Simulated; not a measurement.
## Single-point calculation, with input and output: C₃H₆S

The run: single-point calculation of C₃H₆S, multiplicity 3. Method and program: UKS BLYP/cc-pVTZ-DK.

The geometry was changed on purpose from one at this level: PBE0-D4/def2-TZVP. Figures and captions count atoms from 1; the log counts them from 0 in places.

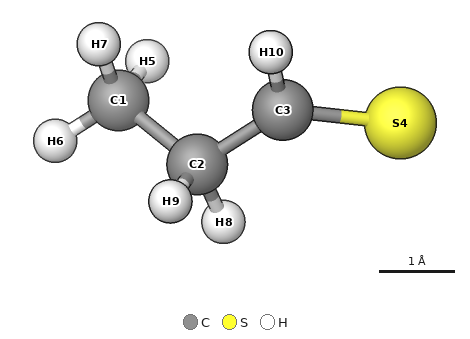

*The input geometry (ball-and-stick view, seen at a tilt; atoms are numbered from 1 in the order of the input).*

Bond lengths as drawn: C–C 1.42 to 1.52 Å, C–H 1.03 to 1.14 Å and C–S 1.68 Å.

The input:
```yaml
crystal:
  periodic: [false, false, false]
  atoms:
    - {symbol: C, position_ang: [-0.558512, 1.055170, 0.058660]}
    - {symbol: C, position_ang: [-0.170007, -0.370555, 0.432945]}
    - {symbol: C, position_ang: [0.915484, -0.884687, -0.333555]}
    - {symbol: S, position_ang: [0.900861, -2.190318, -1.394416]}
    - {symbol: H, position_ang: [-0.832486, 1.155196, -1.005822]}
    - {symbol: H, position_ang: [-1.305524, 1.427258, 0.670712]}
    - {symbol: H, position_ang: [0.315247, 1.648703, 0.196529]}
    - {symbol: H, position_ang: [-1.068695, -1.037520, 0.224723]}
    - {symbol: H, position_ang: [0.098495, -0.469542, 1.441248]}
    - {symbol: H, position_ang: [1.816174, -0.358171, -0.275665]}
basis:
  gaussian: {orbitals: cc-pVTZ-DK}
magnetization: {spin_polarized: true, initial_magnetization: 2}
hamiltonian: {xc: {name: BLYP}}
output: {forces: true}
```

Launched with:
```bash
dft run in.yaml --threads 2 --pin off --events-out ev --progress --plain --max-ram 4352MiB
```

Output:
```
Functional definition: BLYP
  name "BLYP"
  cite "Becke, Phys. Rev. A 38, 3098 (1988) doi:10.1103/PhysRevA.38.3098"
  cite "Lee, Yang & Parr, Phys. Rev. B 37, 785 (1988) doi:10.1103/PhysRevB.37.785"
  parameter beta = 0.0042
  parameter a = 0.04918
  parameter b = 0.132
  parameter c = 0.2533
  parameter d = 0.349
  exchange = b88_x(beta = beta)
  correlation = lyp_c(a = a, b = b, c = c, d = d)
1125 factors; their error is unknown
mean field evaluation 1: about -14050.4148 eV, gradient 6.7e1 eV
mean field evaluation 2: about -13935.8531 eV, gradient 1.4e2 eV
mean field evaluation 4: about -14070.7600 eV, gradient 1.7e1 eV
mean field evaluation 8: about -14072.2327 eV, gradient 1.6e-1 eV
mean field evaluation 16: about -14072.2004 eV, gradient 4.1e-3 eV
mean field -14072.20043098 eV, -517.1438273585 hartree, gradient 3.0e-5 eV, S^2 2.004640; 1 other end points of the search recorded, 0 dependent functions left out
the calculation of the forces begins
reference -14072.20077836 eV, -517.1438401244 hartree; 21, 19 occupied and 187, 189 virtual orbitals, 1125 factors
Total energy: -14072.20077836 eV, -517.1438401244 hartree
Relativity: scalar
Atom 0 at    -0.558512     1.055170     0.058660 Å, force     1.176089    -0.610579    -1.414463 eV/Å
Atom 1 at    -0.170007    -0.370555     0.432945 Å, force    -3.434916    -0.793347    -1.216023 eV/Å
Atom 2 at     0.915484    -0.884687    -0.333555 Å, force     0.986412    -0.883366    -1.087436 eV/Å
Atom 3 at     0.900861    -2.190318    -1.394416 Å, force    -0.065906    -0.690932    -0.551804 eV/Å
Atom 4 at    -0.832486     1.155196    -1.005822 Å, force    -0.098713    -0.175824     0.265322 eV/Å
Atom 5 at    -1.305524     1.427258     0.670712 Å, force    -1.775375     0.810509     1.265348 eV/Å
Atom 6 at     0.315247     1.648703     0.196529 Å, force     0.831281     0.932350     0.123555 eV/Å
Atom 7 at    -1.068695    -1.037520     0.224723 Å, force     0.626517     0.546290     0.630572 eV/Å
Atom 8 at     0.098495    -0.469542     1.441248 Å, force     0.022124     0.108726     2.031575 eV/Å
Atom 9 at     1.816174    -0.358171    -0.275665 Å, force     1.732486     0.756173    -0.046646 eV/Å
Dipole moment:    -0.028448     0.168902     0.131670 e Å
```

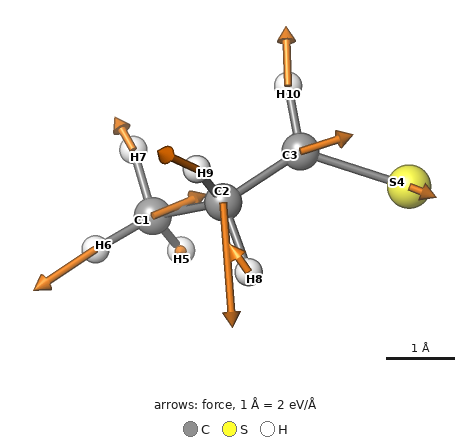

*Forces on the atoms as orange arrows (ball-and-stick view, seen at a tilt; atoms are numbered from 1 in the order of the input).*

The largest act on C2 (3.73 eV/Å); H6 (2.33 eV/Å); H9 (2.03 eV/Å); C1 (1.94 eV/Å), among others. The geometry is not a stationary point of this energy.

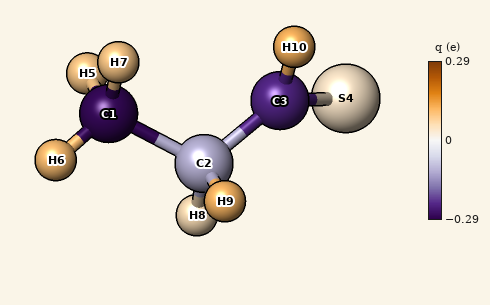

*Mulliken charges, as the colour of each atom (ball-and-stick view, seen at a tilt; atoms are numbered from 1 in the order of the input).*

By element: C −0.28 to −0.11, S +0.04 and H +0.06 to +0.12 e.

Results in brief:

```json
{"quantity": "outcome", "value": "converged"}
{"quantity": "total energy", "value": "−14072.2008 eV"}
{"quantity": "⟨S²⟩", "value": "2.005"}
{"quantity": "SCF solution under orbital rotations", "value": "stable"}
{"quantity": "largest force (length of the vector)", "value": "3.729 eV/Å"}
{"quantity": "dipole moment", "value": "1.04 D"}
{"quantity": "hardware", "value": "2 threads of AMD EPYC, 23 GiB of memory available, shared host"}
{"quantity": "wall time", "value": "5.5 s (CPU time 9.8 s)"}
{"quantity": "peak memory", "value": "0.3 GiB"}
```
